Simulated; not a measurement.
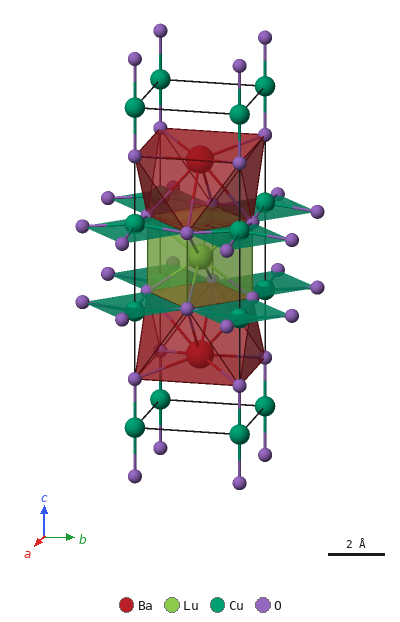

The input geometry (polyhedral view of the cell of the calculation, seen slightly off an axis; polyhedra are completed across the faces of the cell). An atom can appear more than once, as a periodic image.

# Ba$_{2}$LuCu$_{3}$O$_{6}$: single-point calculation (part 1 of 2)

System: Ba$_{2}$LuCu$_{3}$O$_{6}$ (P4/mmm, 12 atoms in the cell).
Method: DFT PBEsol, scalar-relativistic, plane waves, PAW, spin-polarised.

The structure derives from an entry of the Crystallography Open Database. Figures and captions count atoms from 1; the log counts them from 0 in places.

### The input
```yaml
crystal:
  lattice:
    - [3.85265756, 0.0, 0.0]
    - [0.0, 3.85265756, 0.0]
    - [0.0, 0.0, 11.88034016]
  atoms:
    - { symbol: Ba, position: [0.5, 0.5, 0.1957] }
    - { symbol: Ba, position: [0.5, 0.5, 0.8043] }
    - { symbol: Lu, position: [0.5, 0.5, 0.5] }
    - { symbol: Cu, position: [0.0, 0.0, 0.3636], spin: 1.0 }
    - { symbol: Cu, position: [0.0, 0.0, 0.6364], spin: 1.0 }
    - { symbol: Cu, position: [0.0, 0.0, 0.0], spin: 1.0 }
    - { symbol: O, position: [0.0, 0.0, 0.1521] }
    - { symbol: O, position: [0.0, 0.0, 0.8479] }
    - { symbol: O, position: [0.0, 0.5, 0.3816] }
    - { symbol: O, position: [0.5, 0.0, 0.3816] }
    - { symbol: O, position: [0.0, 0.5, 0.6184] }
    - { symbol: O, position: [0.5, 0.0, 0.6184] }
basis:
  ecutwfc: 420
kpoints:
  mp_grid: { grid: [6, 6, 2] }
hamiltonian:
  xc: pbesol
scf:
  occupations: { method: gaussian, width: 0.1 }
  lower_state_search: "off"
output:
  forces: true
  stress: true
  eigenvalues: true
  populations: true
magnetization:
  spin_polarized: true
```

Hardware: 8 threads of Arm Neoverse V1, 24 GiB of memory available, shared host.

Run as:
```bash
dft run input.yaml --threads 8 --pin off --max-ram 14336MiB --backend cpu --events-out ev --progress --plain --runs-dir out
```

### Log
```
Lu: projections on atomic orbitals take those of the free atom [Kr 4d10] 4f14 5s2 5p6 5d1 6s2, of charge +0.00 (hamiltonian.pseudopotentials.projection_atoms); the dataset's partial waves leave at most 5.1e-5 of an orbital's norm unspanned inside its sphere
Engine: dft, aarch64-unknown-linux-gnu
Pseudopotentials: kind: paw
Pseudopotential: Ba, paw, valence charge 10, recommended cutoff 420 eV (normal), Ba.paw
Pseudopotential: Lu, paw, valence charge 25, recommended cutoff 420 eV (normal), Lu.paw
Pseudopotential: Cu, paw, valence charge 19, recommended cutoff 420 eV (normal), Cu.paw
Pseudopotential: O, paw, valence charge 6, recommended cutoff 420 eV (normal), O.paw
Functional definition: PBEsol
  exchange = pbesol_x
  correlation = pbesol_c
Crystal: 12 atoms, lattice volume = 176.340 Å³
Basis set: ecut = 420 eV, 3479 PW (Γ), exchange–correlation on 54×54×160 points (8 copies of the dense FFT grid, shifted against one another)
Bands: 85, of which v1, the nominal top of the filled ones, is band 69 counted from 1 (68 counted from 0)
Symmetry: 16 space group operations
Space group: P4/mmm (ITA 123), of the structure as read, at distance tolerance 5.6e-5 Å
Magnetic group: BNS 123.339 (UNI 999), of the structure as read, at distance tolerance 5.6e-5 Å
k-points: 20 of 72
Non-local potential: Ba, projectors of the file, l = 0: 3, l = 1: 2, l = 2: 2, l = 3: 2
Non-local potential: Lu, projectors of the file, l = 0: 3, l = 1: 2, l = 2: 2, l = 3: 3
Non-local potential: Cu, projectors of the file, l = 0: 3, l = 1: 2, l = 2: 3, l = 3: 1
Non-local potential: O, projectors of the file, l = 0: 2, l = 1: 2, l = 2: 1
PAW form: soft (Blöchl's): semilocal exchange-correlation on the pseudo side does not see the compensation charge
PAW frozen core: Ba, regenerated for the run's functional, and the local potential with it (the file was generated under x = pbe(κ = 0.804, μ = 0.2195149727645171), c = pbe(β = 0.06672455060314922))
PAW frozen core: Lu, regenerated for the run's functional, and the local potential with it (the file was generated under x = pbe(κ = 0.804, μ = 0.2195149727645171), c = pbe(β = 0.06672455060314922))
PAW frozen core: Cu, regenerated for the run's functional, and the local potential with it (the file was generated under x = pbe(κ = 0.804, μ = 0.2195149727645171), c = pbe(β = 0.06672455060314922))
PAW frozen core: O, regenerated for the run's functional, and the local potential with it (the file was generated under x = pbe(κ = 0.804, μ = 0.2195149727645171), c = pbe(β = 0.06672455060314922))
PAW one-centre angular grid: Ba, 194 points (default); XC on 64 Gauss nodes
PAW one-centre angular grid: Lu, 590 points (default); XC on 64 Gauss nodes
PAW one-centre angular grid: Cu, 590 points (default); XC on 64 Gauss nodes
PAW one-centre angular grid: O, 110 points (default); XC on 64 Gauss nodes
Initial density: superposition of atomic densities (chi_scale 0.1, normalization cell, long waves 62 % of neutral atoms (reshape's long-wave potential 1.62 eV rms, cloud 2.81 Å wide))
Starting moments: Σ|m| = 3 μB on 3 of 12 sites
Initial wavefunctions: pseudopotential atomic-orbital guess
Functional: x = pbesol(κ = 0.804, μ = 0.12345679012345678), c = pbesol(β = 0.046)
SCF iter   1: F=—  HF=-49487.964249 eV  |F-HF|=—  |Δ(HF+E_count)|=         —  Δρ=1.50e-1 (↑1.50e-1 ↓1.45e-1)  dr2=2.23e2  dr2_m=1.57e0  M=1.964 μB ∫|m|=2.302 μB  β_m=0.30  ethr=3.10e-3  ⟨swp⟩=15.3  Hψ=21446  notcnv=0
preconditioner: auto → Kerker (q_TF=auto, 2.619 Å⁻¹)  [metal: Δε(μ)=0.010 eV  Ē_g=10.043 eV  σ=0.100 eV  W_gap=0.06  n_scr=56 (ndim 8)  ℏωp=28.2 eV  f_vac=0.000  D(μ)=11.38/eV (n_scr^D=104)]
spin=Collinear: Kerker preconditioning applied to the charge; magnetization (m = ρ↑ − ρ↓) channel mixes plain (no charge-response kernel on spin).
SCF iter   2: F=—  HF=-49484.039461 eV  |F-HF|=—  |Δ(HF+E_count)|=    3.92e0  Δρ=1.18e-1 (↑5.28e-2 ↓1.18e-1)  dr2=2.52e1  dr2_m=4.17e0  M=0.482 μB ∫|m|=0.686 μB  β_m=0.30  ethr=3.10e-3  ⟨swp⟩=5.3  Hψ=9592  notcnv=0  defer=313
SCF iter   3: F=—  HF=-49477.405597 eV  |F-HF|=—  |Δ(HF+E_count)|=    6.63e0  Δρ=3.76e-2 (↑3.76e-2 ↓3.44e-2)  dr2=5.45e0  dr2_m=1.61e0  M=0.484 μB ∫|m|=0.721 μB  β_m=0.30  ethr=3.10e-3  ⟨swp⟩=4.0  Hψ=9572  notcnv=0  defer=406
SCF iter   4: F=—  HF=-49476.840629 eV  |F-HF|=—  |Δ(HF+E_count)|=   5.65e-1  Δρ=3.50e-2 (↑3.50e-2 ↓1.73e-2)  dr2=4.49e0  dr2_m=8.51e-1  M=0.457 μB ∫|m|=0.669 μB  β_m=0.30  ethr=3.10e-3  ⟨swp⟩=3.1  Hψ=5332  notcnv=0  defer=400
SCF iter   5: F=—  HF=-49476.132925 eV  |F-HF|=—  |Δ(HF+E_count)|=   7.08e-1  Δρ=2.37e-2 (↑1.81e-2 ↓2.37e-2)  dr2=1.36e0  dr2_m=5.96e-1  M=0.377 μB ∫|m|=0.519 μB  β_m=0.30  ethr=3.10e-3  ⟨swp⟩=4.8  Hψ=6885  notcnv=0  defer=399
SCF iter   6: F=—  HF=-49476.136187 eV  |F-HF|=—  |Δ(HF+E_count)|=   3.26e-3  Δρ=1.69e-2 (↑1.40e-2 ↓1.69e-2)  dr2=1.07e0  dr2_m=3.43e-1  M=0.350 μB ∫|m|=0.465 μB  β_m=0.30  ethr=9.88e-4  ⟨swp⟩=3.0  Hψ=6651  notcnv=0  defer=400
SCF iter   7: F=—  HF=-49476.045121 eV  |F-HF|=—  |Δ(HF+E_count)|=   9.11e-2  Δρ=1.30e-2 (↑1.30e-2 ↓1.07e-2)  dr2=6.17e-1  dr2_m=1.96e-1  M=0.338 μB ∫|m|=0.427 μB  β_m=0.30  ethr=7.79e-4  ⟨swp⟩=4.2  Hψ=5902  notcnv=0  defer=400
Mixer restart at iter 7: flushing history
spin-set hold released at iteration 7 (site moments contracting): the magnetisation degrees of freedom join the quasi-Newton model from the next iteration; the mixer history was flushed
SCF iter   8: F=—  HF=-49476.022941 eV  |F-HF|=—  |Δ(HF+E_count)|=   2.22e-2  Δρ=9.27e-3 (↑8.18e-3 ↓9.27e-3)  dr2=4.85e-1  dr2_m=1.14e-1  M=0.326 μB ∫|m|=0.398 μB  β_m=0.58  ethr=4.47e-4  ⟨swp⟩=2.6  Hψ=4867  notcnv=0  defer=399
SCF iter   9: F=—  HF=-49476.058197 eV  |F-HF|=—  |Δ(HF+E_count)|=   3.53e-2  Δρ=8.92e-3 (↑8.92e-3 ↓6.24e-3)  dr2=5.70e-1  dr2_m=9.90e-3  M=0.293 μB ∫|m|=0.331 μB  β_m=0.47  ethr=3.52e-4  ⟨swp⟩=3.3  Hψ=5426  notcnv=0  defer=401
SCF iter  10: F=—  HF=-49475.979321 eV  |F-HF|=—  |Δ(HF+E_count)|=   7.89e-2  Δρ=1.56e-3 (↑1.46e-3 ↓1.56e-3)  dr2=2.35e-1  dr2_m=4.99e-4  M=0.248 μB ∫|m|=0.268 μB  β_m=0.68  ethr=3.52e-4  ⟨swp⟩=4.0  Hψ=6417  notcnv=0  defer=408
SCF iter  11: F=—  HF=-49475.966405 eV  |F-HF|=—  |Δ(HF+E_count)|=   1.29e-2  Δρ=3.11e-3 (↑3.11e-3 ↓2.41e-3)  dr2=1.69e-1  dr2_m=5.25e-4  M=0.199 μB ∫|m|=0.214 μB  β_m=0.56  ethr=1.70e-4  ⟨swp⟩=3.3  Hψ=5493  notcnv=0  defer=405
SCF iter  12: F=—  HF=-49475.936294 eV  |F-HF|=—  |Δ(HF+E_count)|=   3.01e-2  Δρ=1.75e-3 (↑1.03e-3 ↓1.75e-3)  dr2=5.96e-2  dr2_m=8.62e-4  M=0.141 μB ∫|m|=0.157 μB  β_m=0.58  ethr=1.23e-4  ⟨swp⟩=3.6  Hψ=6435  notcnv=0  defer=401
SCF iter  13: F=—  HF=-49475.929662 eV  |F-HF|=—  |Δ(HF+E_count)|=   6.63e-3  Δρ=2.41e-3 (↑2.41e-3 ↓2.17e-3)  dr2=2.55e-2  dr2_m=1.68e-4  M=0.082 μB ∫|m|=0.094 μB  β_m=0.55  ethr=4.32e-5  ⟨swp⟩=2.4  Hψ=5955  notcnv=0  defer=401
SCF iter  14: F=—  HF=-49475.927423 eV  |F-HF|=—  |Δ(HF+E_count)|=   2.24e-3  Δρ=4.96e-4 (↑3.71e-4 ↓4.96e-4)  dr2=8.15e-3  dr2_m=6.21e-5  M=0.087 μB ∫|m|=0.095 μB  β_m=0.56  ethr=1.85e-5  ⟨swp⟩=2.6  Hψ=6379  notcnv=0  defer=398
SCF iter  15: F=—  HF=-49475.926200 eV  |F-HF|=—  |Δ(HF+E_count)|=   1.22e-3  Δρ=5.60e-4 (↑5.60e-4 ↓4.68e-4)  dr2=4.99e-3  dr2_m=7.20e-6  M=0.074 μB ∫|m|=0.078 μB  β_m=0.78  ethr=5.91e-6  ⟨swp⟩=2.2  Hψ=5982  notcnv=0  defer=396
SCF iter  16: F=—  HF=-49475.926491 eV  |F-HF|=—  |Δ(HF+E_count)|=   2.91e-4  Δρ=9.29e-4 (↑8.47e-4 ↓9.29e-4)  dr2=9.93e-3  dr2_m=6.59e-6  M=0.055 μB ∫|m|=0.058 μB  β_m=0.66  ethr=3.62e-6  ⟨swp⟩=2.0  Hψ=5078  notcnv=0  defer=396
SCF iter  17: F=—  HF=-49475.926028 eV  |F-HF|=—  |Δ(HF+E_count)|=   4.63e-4  Δρ=2.76e-4 (↑2.76e-4 ↓2.17e-4)  dr2=1.18e-3  dr2_m=4.15e-6  M=0.064 μB ∫|m|=0.067 μB  β_m=0.66  ethr=3.62e-6  ⟨swp⟩=2.1  Hψ=4770  notcnv=0  defer=396
SCF iter  18: F=—  HF=-49475.926004 eV  |F-HF|=—  |Δ(HF+E_count)|=   2.40e-5  Δρ=3.39e-4 (↑3.39e-4 ↓2.74e-4)  dr2=1.18e-3  dr2_m=2.99e-6  M=0.059 μB ∫|m|=0.062 μB  β_m=0.58  ethr=8.57e-7  ⟨swp⟩=2.0  Hψ=5059  notcnv=0  defer=396
SCF iter  19: F=—  HF=-49475.925917 eV  |F-HF|=—  |Δ(HF+E_count)|=   8.68e-5  Δρ=1.59e-4 (↑9.82e-5 ↓1.59e-4)  dr2=1.30e-4  dr2_m=3.45e-6  M=0.054 μB ∫|m|=0.057 μB  β_m=0.59  ethr=8.54e-7  ⟨swp⟩=2.0  Hψ=4371  notcnv=0  defer=396
SCF iter  20: F=—  HF=-49475.925909 eV  |F-HF|=—  |Δ(HF+E_count)|=   8.30e-6  Δρ=8.88e-5 (↑8.88e-5 ↓6.82e-5)  dr2=5.66e-5  dr2_m=2.67e-6  M=0.051 μB ∫|m|=0.054 μB  β_m=0.61  ethr=9.40e-8  ⟨swp⟩=2.0  Hψ=5499  notcnv=0  defer=396
SCF iter  21: F=—  HF=-49475.926030 eV  |F-HF|=—  |Δ(HF+E_count)|=   1.21e-4  Δρ=8.83e-5 (↑6.79e-5 ↓8.83e-5)  dr2=3.67e-5  dr2_m=2.50e-6  M=0.048 μB ∫|m|=0.050 μB  β_m=0.63  ethr=4.10e-8  ⟨swp⟩=2.0  Hψ=5475  notcnv=0  defer=397
SCF iter  22: F=—  HF=-49475.926030 eV  |F-HF|=—  |Δ(HF+E_count)|=   6.88e-7  Δρ=4.19e-5 (↑3.86e-5 ↓4.19e-5)  dr2=2.78e-6  dr2_m=2.26e-6  M=0.047 μB ∫|m|=0.049 μB  β_m=0.78  ethr=2.66e-8  ⟨swp⟩=2.0  Hψ=5230  notcnv=0  defer=397
SCF iter  23: F=—  HF=-49475.926032 eV  |F-HF|=—  |Δ(HF+E_count)|=   2.05e-6  Δρ=7.22e-5 (↑3.99e-5 ↓7.22e-5)  dr2=2.17e-5  dr2_m=2.00e-6  M=0.044 μB ∫|m|=0.047 μB  β_m=0.47  ethr=2.01e-9  ⟨swp⟩=3.0  Hψ=7241  notcnv=0  defer=397
SCF iter  24: F=—  HF=-49475.926033 eV  |F-HF|=—  |Δ(HF+E_count)|=   1.21e-6  Δρ=6.89e-5 (↑6.89e-5 ↓2.88e-5)  dr2=1.46e-5  dr2_m=1.58e-6  M=0.042 μB ∫|m|=0.044 μB  β_m=0.58  ethr=2.01e-9  ⟨swp⟩=3.0  Hψ=6477  notcnv=0  defer=397
SCF iter  25: F=—  HF=-49475.926036 eV  |F-HF|=—  |Δ(HF+E_count)|=   3.18e-6  Δρ=8.15e-5 (↑8.15e-5 ↓6.74e-5)  dr2=3.64e-5  dr2_m=1.26e-6  M=0.038 μB ∫|m|=0.040 μB  β_m=0.31  ethr=2.01e-9  ⟨swp⟩=2.5  Hψ=6031  notcnv=0  defer=397  recentre
SCF iter  26: F=—  HF=-49475.926034 eV  |F-HF|=—  |Δ(HF+E_count)|=   2.17e-6  Δρ=5.22e-5 (↑5.22e-5 ↓1.59e-5)  dr2=5.64e-6  dr2_m=1.28e-6  M=0.038 μB ∫|m|=0.040 μB  β_m=0.21  ethr=2.01e-9  ⟨swp⟩=2.8  Hψ=6376  notcnv=0  defer=397
SCF iter  27: F=—  HF=-49475.926036 eV  |F-HF|=—  |Δ(HF+E_count)|=   2.03e-6  Δρ=2.60e-5 (↑2.60e-5 ↓2.06e-5)  dr2=1.16e-6  dr2_m=8.21e-7  M=0.031 μB ∫|m|=0.032 μB  β_m=0.45  ethr=2.01e-9  ⟨swp⟩=2.3  Hψ=5936  notcnv=0  defer=397
SCF iter  28: F=—  HF=-49475.926038 eV  |F-HF|=—  |Δ(HF+E_count)|=   1.78e-6  Δρ=2.32e-5 (↑2.32e-5 ↓1.53e-5)  dr2=1.32e-6  dr2_m=5.47e-7  M=0.025 μB ∫|m|=0.026 μB  β_m=0.73  ethr=8.40e-10  ⟨swp⟩=2.4  Hψ=5836  notcnv=0  defer=397
SCF iter  29: F=—  HF=-49475.926039 eV  |F-HF|=—  |Δ(HF+E_count)|=   1.69e-6  Δρ=2.66e-5 (↑1.65e-5 ↓2.66e-5)  dr2=1.56e-6  dr2_m=3.21e-7  M=0.019 μB ∫|m|=0.020 μB  β_m=0.21  ethr=8.40e-10  ⟨swp⟩=2.4  Hψ=6038  notcnv=0  defer=397
SCF iter  30: F=—  HF=-49475.926040 eV  |F-HF|=—  |Δ(HF+E_count)|=   3.72e-7  Δρ=1.44e-5 (↑1.44e-5 ↓1.02e-5)  dr2=4.06e-7  dr2_m=2.22e-7  M=0.016 μB ∫|m|=0.017 μB  β_m=0.54  ethr=8.40e-10  ⟨swp⟩=2.0  Hψ=5586  notcnv=0  defer=397
SCF iter  31: F=—  HF=-49475.926041 eV  |F-HF|=—  |Δ(HF+E_count)|=   1.22e-6  Δρ=2.17e-5 (↑2.17e-5 ↓1.55e-5)  dr2=3.42e-6  dr2_m=4.28e-8  M=0.007 μB ∫|m|=0.008 μB  β_m=0.38  ethr=2.94e-10  ⟨swp⟩=3.3  Hψ=8007  notcnv=0  defer=397  recentre
SCF iter  32: F=—  HF=-49475.926041 eV  |F-HF|=—  |Δ(HF+E_count)|=   2.00e-7  Δρ=1.37e-5 (↑1.37e-5 ↓7.58e-6)  dr2=1.24e-6  dr2_m=6.04e-8  M=0.009 μB ∫|m|=0.009 μB  β_m=0.55  ethr=2.94e-10  ⟨swp⟩=2.0  Hψ=4766  notcnv=0  defer=397
SCF iter  33: F=—  HF=-49475.926041 eV  |F-HF|=—  |Δ(HF+E_count)|=   4.24e-7  Δρ=1.19e-5 (↑1.19e-5 ↓1.12e-5)  dr2=1.24e-6  dr2_m=1.22e-9  M=0.001 μB ∫|m|=0.001 μB  β_m=0.42  ethr=2.94e-10  ⟨swp⟩=2.7  Hψ=6542  notcnv=0  defer=397
iter 34 did not close the SCF: its close was put off for a magnetic moment that had not settled (scf_convergence_deferred on its scf_iter line)
SCF iter  34: F=-49475.926041 eV  HF=-49475.926041 eV  |F-HF|=9.04e-9  |Δ(HF+E_count)|=   6.92e-8  Δρ=1.38e-6 (↑1.27e-6 ↓1.38e-6)  dr2=1.01e-8  dr2_m=1.61e-10  M=0.000 μB ∫|m|=0.000 μB  β_m=0.42  ethr=7.25e-11  ⟨swp⟩=20.6  Hψ=29970  notcnv=0
SCF iter  35: F=-49475.926041 eV  HF=-49475.926041 eV  |F-HF|=1.41e-9  |Δ(HF+E_count)|=   2.65e-9  Δρ=7.19e-7 (↑7.19e-7 ↓6.31e-7)  dr2=2.57e-9  dr2_m=8.64e-11  M=-0.000 μB ∫|m|=0.000 μB  ethr=7.35e-12  ⟨swp⟩=2.8  Hψ=11215  notcnv=0
WARN: the starting moments were not kept: the SCF closed with an absolute magnetisation of 6.3e-5 μB, where they sum to 3 μB in size (3 sites). That is at most 0.1 of that sum. Measured as dr2_m measures the in/out step, that magnetisation stands 2.3e-9 eV from none, at or under the dr2_threshold of 1.0e-7 eV: it is no larger than a step whose dr2_m would equal this threshold. The system may hold no moment; this SCF shows only that its start led to no more than that. To try another start: raise the starting moments (crystal.atoms[].spin, magnetization.per_species, magnetization.initial_magnetization, or on a non-collinear deck that types none of these the spinor_matrix: blocks that start its atoms; where the total moment is fixed, keep their sum and leave initial_magnetization as it is; typed ones take the place of any that the run laid by itself, positive ones on a crystal's lanthanoids without a Hubbard term where scf.initial_density.shell_occupations: [] is typed) or, if the notice of its spin-set hold's release reads "site moments contracting" or "site moments show no strong build", lengthen the hold (scf.mixing.spin_hold: { on: { confirm: 4 } }). Each may lead to a state that holds a moment. A second SCF, from the converged charge density, with the starting moments and any scf.initial_density.shell_occupations laid on it anew, would have followed, and was not run: the deck does not ask for one (magnetization.retry_lost_moments is false, the default). To let it run, set magnetization.retry_lost_moments: true and run the deck again, where that key's refused combinations let it; where memory then withholds it, that run's warning says so.
SCF 1 converged in 35 iterations: F = -49475.926041 eV  dr2 = 2.57e-9
  greatest PAW one-centre occupation: 1.000 electrons in one spin orbital (limit 2), on the Cu atom at site 4 (counted from 0), in its partial waves of l = 0
```

The PBEsol single point behind this (12 atoms in its input) took 22 s of wall time on 8 threads of Arm Neoverse V1. The machine was shared with other jobs. The program was a development build.
